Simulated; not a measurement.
# CH₅BrGe: one molecule under many settings, part 2 of 2

Gaussian basis; the settings change from run to run. The steps go on from the part before.

### 6 wB97/6-31G

Options: unrestricted orbitals, atoms shaken by 0.08 Å.

Contents of in.yaml:

```yaml
crystal:
  periodic: [false, false, false]
  atoms:
    - {symbol: Ge, position_ang: [-0.537291, 0.614146, -0.469258]}
    - {symbol: C, position_ang: [0.370296, -0.688523, 0.663810]}
    - {symbol: Br, position_ang: [1.809443, -1.675279, -0.436844]}
    - {symbol: H, position_ang: [-1.439334, -0.205184, -1.364663]}
    - {symbol: H, position_ang: [0.368553, 1.511602, -1.448057]}
    - {symbol: H, position_ang: [-1.548378, 1.512442, 0.374486]}
    - {symbol: H, position_ang: [1.096884, 0.037722, 1.303869]}
    - {symbol: H, position_ang: [-0.144342, -1.200834, 1.196292]}
basis:
  gaussian: {orbitals: 6-31G}
magnetization: {spin_polarized: true, initial_magnetization: 0}
hamiltonian: {xc: {name: wB97}}
output: {forces: true}
```

On the command line:

```
$ dft run in.yaml --threads 4 --pin off --events-out ev --progress --plain --max-ram 10444MiB
```

Standard output, shortened:

```text
Functional definition: wB97
  name "wB97"
  cite "Chai & Head-Gordon, J. Chem. Phys. 128, 084106 (2008) doi:10.1063/1.2834918"
  cite "Becke, J. Chem. Phys. 107, 8554 (1997) doi:10.1063/1.475007"
[...]
  # The coefficients of nought are those of the uniform gas.
[...]
      + integral(e_c_pw_opposite_spin*poly(b97_u_opposite, 1, cos1, cos2, cos3, cos4))
797 factors; integrals over basis functions are off by at most 4.8e-4 eV
270 factors; integrals over basis functions are off by at most 5.1e-5 eV
[...]
mean field -127668.92378895 eV, -4691.7464121392 hartree, gradient 3.0e-5 eV, S^2 0.000000; 0 other end points of the search recorded, 0 dependent functions left out
[...]
reference -127668.92377947 eV, -4691.7464117907 hartree; 39, 39 occupied and 38, 38 virtual orbitals, 797 factors
Total energy: -127668.92377947 eV, -4691.7464117907 hartree
Atom 0 at    -0.537291     0.614146    -0.469258 Å, force    -0.784926     0.638358    -0.700040 eV/Å
Atom 1 at     0.370296    -0.688523     0.663810 Å, force    10.364679     9.815412    -6.264913 eV/Å
Atom 2 at     1.809443    -1.675279    -0.436844 Å, force    -1.236955     0.241278     0.739277 eV/Å
Atom 3 at    -1.439334    -0.205184    -1.364663 Å, force    -0.261237    -0.185990    -0.387928 eV/Å
Atom 4 at     0.368553     1.511602    -1.448057 Å, force    -0.382276    -0.673552     1.036773 eV/Å
Atom 5 at    -1.548378     1.512442     0.374486 Å, force     0.801044    -0.370250    -0.254865 eV/Å
Atom 6 at     1.096884     0.037722     1.303869 Å, force    -1.840238    -2.109036    -1.011267 eV/Å
Atom 7 at    -0.144342    -1.200834     1.196292 Å, force    -6.660091    -7.356220     6.842963 eV/Å
Dipole moment:    -0.189578     0.235528     0.273514 e Å
```

It took 3.2 s on 4 threads of Arm Neoverse V2, shared host.

Largest force 15.589 eV/Å, dipole 1.96 D, ⟨S²⟩ 0.000.

### 7 B3LYP5/aug-cc-pVTZ

Options: multiplicity 3, restricted open-shell orbitals, atoms shaken by 0.03 Å.

Contents of in.yaml:

```yaml
crystal:
  periodic: [false, false, false]
  atoms:
    - {symbol: Ge, position_ang: [-0.537195, 0.615543, -0.466085]}
    - {symbol: C, position_ang: [0.517833, -0.586824, 0.642879]}
    - {symbol: Br, position_ang: [1.671323, -1.675143, -0.384082]}
    - {symbol: H, position_ang: [-1.382541, -0.270136, -1.441595]}
    - {symbol: H, position_ang: [0.399822, 1.545686, -1.290190]}
    - {symbol: H, position_ang: [-1.485777, 1.485141, 0.411509]}
    - {symbol: H, position_ang: [1.138239, -0.040690, 1.359650]}
    - {symbol: H, position_ang: [-0.094037, -1.292525, 1.262266]}
basis:
  gaussian: {orbitals: aug-cc-pVTZ}
magnetization: {spin_polarized: false, initial_magnetization: 2}
hamiltonian: {xc: {name: B3LYP5}}
output: {forces: true}
```

Same command.

Standard output, shortened:

```text
Functional definition: B3LYP5
  name "B3LYP5"
  cite "Stephens, Devlin, Chabalowski & Frisch, J. Phys. Chem. 98, 11623 (1994) doi:10.1021/j100096a001"
  cite "Becke, Phys. Rev. A 38, 3098 (1988) doi:10.1103/PhysRevA.38.3098"
  cite "Lee, Yang & Parr, Phys. Rev. B 37, 785 (1988) doi:10.1103/PhysRevB.37.785"
  cite "Vosko, Wilk & Nusair, Can. J. Phys. 58, 1200 (1980) doi:10.1139/p80-159"
[...]
1478 factors; their error is unknown
[...]
mean field -127674.01576121 eV, -4691.9335386683 hartree, gradient 1.4e-5 eV, S^2 2.000000; 5 other end points of the search recorded, 0 dependent functions left out
[...]
reference -127674.01607012 eV, -4691.9335500207 hartree; 40, 38 occupied and 239, 241 virtual orbitals, 1478 factors
Total energy: -127674.01607012 eV, -4691.9335500207 hartree
Atom 0 at    -0.537195     0.615543    -0.466085 Å, force    -1.249090     1.025895    -0.660221 eV/Å
Atom 1 at     0.517833    -0.586824     0.642879 Å, force    -2.327925     1.139301     4.644522 eV/Å
Atom 2 at     1.671323    -1.675143    -0.384082 Å, force     3.517144    -3.249223    -3.165928 eV/Å
Atom 3 at    -1.382541    -0.270136    -1.441595 Å, force     0.276884     0.215385     0.303796 eV/Å
Atom 4 at     0.399822     1.545686    -1.290190 Å, force    -0.092492    -0.286157     0.243558 eV/Å
Atom 5 at    -1.485777     1.485141     0.411509 Å, force     0.118688    -0.107300    -0.234733 eV/Å
Atom 6 at     1.138239    -0.040690     1.359650 Å, force    -0.030922     0.570276    -0.330447 eV/Å
Atom 7 at    -0.094037    -1.292525     1.262266 Å, force    -0.212287     0.691824    -0.800547 eV/Å
Dipole moment:    -0.114470     0.122789     0.101779 e Å
```

Wall time 31 s (4 threads of Arm Neoverse V2, shared host); peak memory 1.6 GiB.

Largest force 5.740 eV/Å, dipole 0.94 D.

### 8 B3LYP/cc-pVTZ-DK

Options: multiplicity 3, a grid of angular degree 23.

Contents of in.yaml:

```yaml
crystal:
  periodic: [false, false, false]
  atoms:
    - {symbol: Ge, position_ang: [-0.568749, 0.625859, -0.492719]}
    - {symbol: C, position_ang: [0.499424, -0.563269, 0.646663]}
    - {symbol: Br, position_ang: [1.687275, -1.657766, -0.430982]}
    - {symbol: H, position_ang: [-1.405459, -0.224764, -1.456328]}
    - {symbol: H, position_ang: [0.374711, 1.547250, -1.275786]}
    - {symbol: H, position_ang: [-1.495864, 1.465840, 0.405725]}
    - {symbol: H, position_ang: [1.129058, -0.002446, 1.334227]}
    - {symbol: H, position_ang: [-0.128196, -1.247805, 1.213401]}
basis:
  gaussian: {orbitals: cc-pVTZ-DK, final_grid: {core_spheres: 8, valence_spheres: 7, degree: 23}}
magnetization: {spin_polarized: true, initial_magnetization: 2}
hamiltonian: {xc: {name: B3LYP}}
```

Launched as before.

Standard output, shortened:

```text
Functional definition: B3LYP
  name "B3LYP"
  cite "Stephens, Devlin, Chabalowski & Frisch, J. Phys. Chem. 98, 11623 (1994) doi:10.1021/j100096a001"
  cite "Becke, Phys. Rev. A 38, 3098 (1988) doi:10.1103/PhysRevA.38.3098"
  cite "Lee, Yang & Parr, Phys. Rev. B 37, 785 (1988) doi:10.1103/PhysRevB.37.785"
  cite "Vosko, Wilk & Nusair, Can. J. Phys. 58, 1200 (1980) doi:10.1139/p80-159"
[...]
1287 factors; their error is unknown
[...]
mean field -129148.82226218 eV, -4746.1316779192 hartree, gradient 1.5e-5 eV, S^2 2.004802; 2 other end points of the search recorded, 0 dependent functions left out
reference -129148.82254007 eV, -4746.1316881316 hartree; 40, 38 occupied and 146, 148 virtual orbitals, 1287 factors
Total energy: -129148.82254007 eV, -4746.1316881316 hartree
Relativity: scalar
```

It took 6 s on 4 threads of Arm Neoverse V2, shared host; peak memory 0.75 GiB.

⟨S²⟩ 2.005.

### 9 B97M-V/def2-mTZVP

Edit in.yaml of step 8 so:

```diff
@@ -12,4 +12,4 @@
 basis:
-  gaussian: {orbitals: cc-pVTZ-DK, final_grid: {core_spheres: 8, valence_spheres: 7, degree: 23}}
-magnetization: {spin_polarized: true, initial_magnetization: 2}
-hamiltonian: {xc: {name: B3LYP}}
+  gaussian: {orbitals: def2-mTZVP}
+hamiltonian: {xc: {name: B97M-V}}
+output: {forces: true}
```

The command is unchanged.

Standard output, shortened:

```text
Functional definition: B97M-V
  name "B97M-V"
  cite "Mardirossian & Head-Gordon, J. Chem. Phys. 142, 074111 (2015) doi:10.1063/1.4907719"
  cite "Becke, J. Chem. Phys. 107, 8554 (1997) doi:10.1063/1.475007"
  cite "Vydrov & Van Voorhis, J. Chem. Phys. 133, 244103 (2010) doi:10.1063/1.3521275"
  # Of w^i u^j: cxij and so on, Table III.
[...]
  gx(w, u) = cx00 + cx01*u + cx02*u^2 + (cx10 + cx11*u)*w
  gss(w, u) = css00 + css02*u^2 + css10*w + (css32*w^3 + css42*w^4)*u^2
  gos(w, u) = cos00 + cos01*u + cos03*u^3 + cos10*w + cos32*w^3*u^2
[...]
      + integral(e_c_pw_mod_opposite_spin*gos(b97_w_opposite, b97_u_opposite)) + vv10(b, c)
1113 factors; their error is unknown
[...]
mean field -127659.87733956 eV, -4691.4139612559 hartree, gradient 2.7e-5 eV, S^2 0.000000; 0 other end points of the search recorded, 0 dependent functions left out
[...]
reference -127659.87739478 eV, -4691.4139632854 hartree; 39, 39 occupied and 67, 67 virtual orbitals, 1113 factors
Total energy: -127659.87739478 eV, -4691.4139632854 hartree
Atom 0 at    -0.568749     0.625859    -0.492719 Å, force     0.032020    -0.033657     0.013318 eV/Å
Atom 1 at     0.499424    -0.563269     0.646663 Å, force    -0.125253     0.107196     0.198178 eV/Å
Atom 2 at     1.687275    -1.657766    -0.430982 Å, force     0.131363    -0.120407    -0.118865 eV/Å
Atom 3 at    -1.405459    -0.224764    -1.456328 Å, force    -0.031743    -0.019089    -0.036637 eV/Å
Atom 4 at     0.374711     1.547250    -1.275786 Å, force     0.022844     0.034624    -0.031673 eV/Å
Atom 5 at    -1.495864     1.465840     0.405725 Å, force    -0.041677     0.039516     0.028022 eV/Å
Atom 6 at     1.129058    -0.002446     1.334227 Å, force    -0.097194    -0.106281    -0.035884 eV/Å
Atom 7 at    -0.128196    -1.247805     1.213401 Å, force     0.109640     0.098099    -0.016459 eV/Å
Dipole moment:    -0.188440     0.166910     0.239349 e Å
```

Run time: 3.5 s. Hardware: 4 threads of Arm Neoverse V2, shared host.

Largest force 0.258 eV/Å, dipole 1.67 D.

### 10 B97/ANO-RCC-VTZP

Set apart from the defaults: a grid of angular degree 23, a point charge of -1.00 e beside it.

Edit in.yaml of step 9 so:

```diff
@@ -12,4 +12,3 @@
 basis:
-  gaussian: {orbitals: def2-mTZVP}
-hamiltonian: {xc: {name: B97M-V}}
-output: {forces: true}
+  gaussian: {orbitals: ANO-RCC-VTZP, final_grid: {core_spheres: 8, valence_spheres: 7, degree: 23}, point_charges: [{charge: -1.00, position_ang: [6.686, 0.855, -0.642]}]}
+hamiltonian: {xc: {name: B97}}
```

Launched as before.

Standard output, shortened:

```text
Functional definition: B97
  name "B97"
  cite "Becke, J. Chem. Phys. 107, 8554 (1997) doi:10.1063/1.475007"
[...]
      + integral(e_c_pw_opposite_spin*poly(b97_u_opposite, cos0, cos1, cos2))
1491 factors; their error is unknown
[...]
mean field -129145.01122373 eV, -4745.9916248396 hartree, gradient 3.3e-5 eV, S^2 0.000000; 0 other end points of the search recorded, 0 dependent functions left out
reference -129145.01126862 eV, -4745.9916264890 hartree; 39, 39 occupied and 147, 147 virtual orbitals, 1491 factors
Total energy: -129145.01126862 eV, -4745.9916264890 hartree
Relativity: scalar
```

Wall time 2.8 s (4 threads of Arm Neoverse V2, shared host); peak memory 0.53 GiB.

### 11 The runs in one table

```tsv
level	charge	multiplicity	geometry	functions	energy (eV)	time
wB97X-V/def2-SVP	0	1	relaxed	103	-127654.613	18 s
RPBE/6-31G*	0	1	relaxed	95	-127660.710	0.8 s
r2SCANh/STO-3G	0	1	shaken	46	-127378.346	1.1 s
RPBE/cc-pVTZ-DK	0	1	relaxed	186	-129147.585	1.8 s
wB97/6-31G	0	1	shaken	77	-127668.924	3.2 s
B3LYP5/aug-cc-pVTZ	0	3	shaken	279	-127674.016	31 s
B3LYP/cc-pVTZ-DK	0	3	relaxed	186	-129148.823	6 s
B97M-V/def2-mTZVP	0	1	relaxed	106	-127659.877	3.5 s
B97/ANO-RCC-VTZP	0	1	relaxed, point charge	186	-129145.011	2.8 s
```

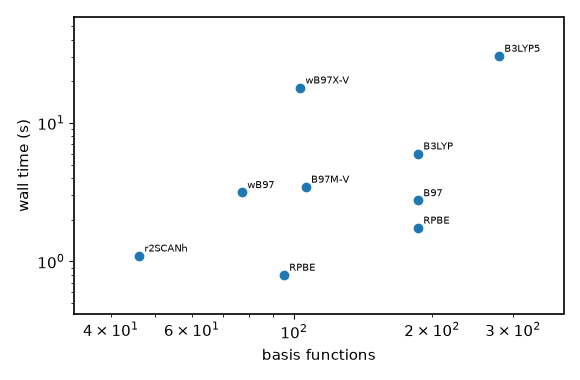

Wall time against the number of basis functions (shared host).

### 12 Results

What follows sums up all 2 parts.

| quantity | value |
| --- | --- |
| runs | 9 |
| quickest | RPBE/6-31G*, 0.8 s |
| slowest | B3LYP5/aug-cc-pVTZ, 31 s |
| spread of total energies, same state and geometry | 1493.0 eV |
| dipole, same state and geometry | 1.50 to 1.72 D |

**Reading.** B3LYP5/aug-cc-pVTZ took 38 times as long as RPBE/6-31G*. The jobs differ in tasks and options as well as level. The totals spread over 1493 eV; they can't be compared across methods or bases. Some of these runs are scalar-relativistic and others not, which shifts the totals of all-electron atoms past neon by several eV an atom and more; core potentials, where a basis has them, take the core out of the total altogether. At the PBE0-D4/def2-TZVP geometry and in the same state, the sound runs without point charges leave forces up to 0.67 eV/Å (RPBE/6-31G*), against 15.6 eV/Å where the atoms were moved. At that geometry and state the dipole changes by 14 % between the lowest and highest value.
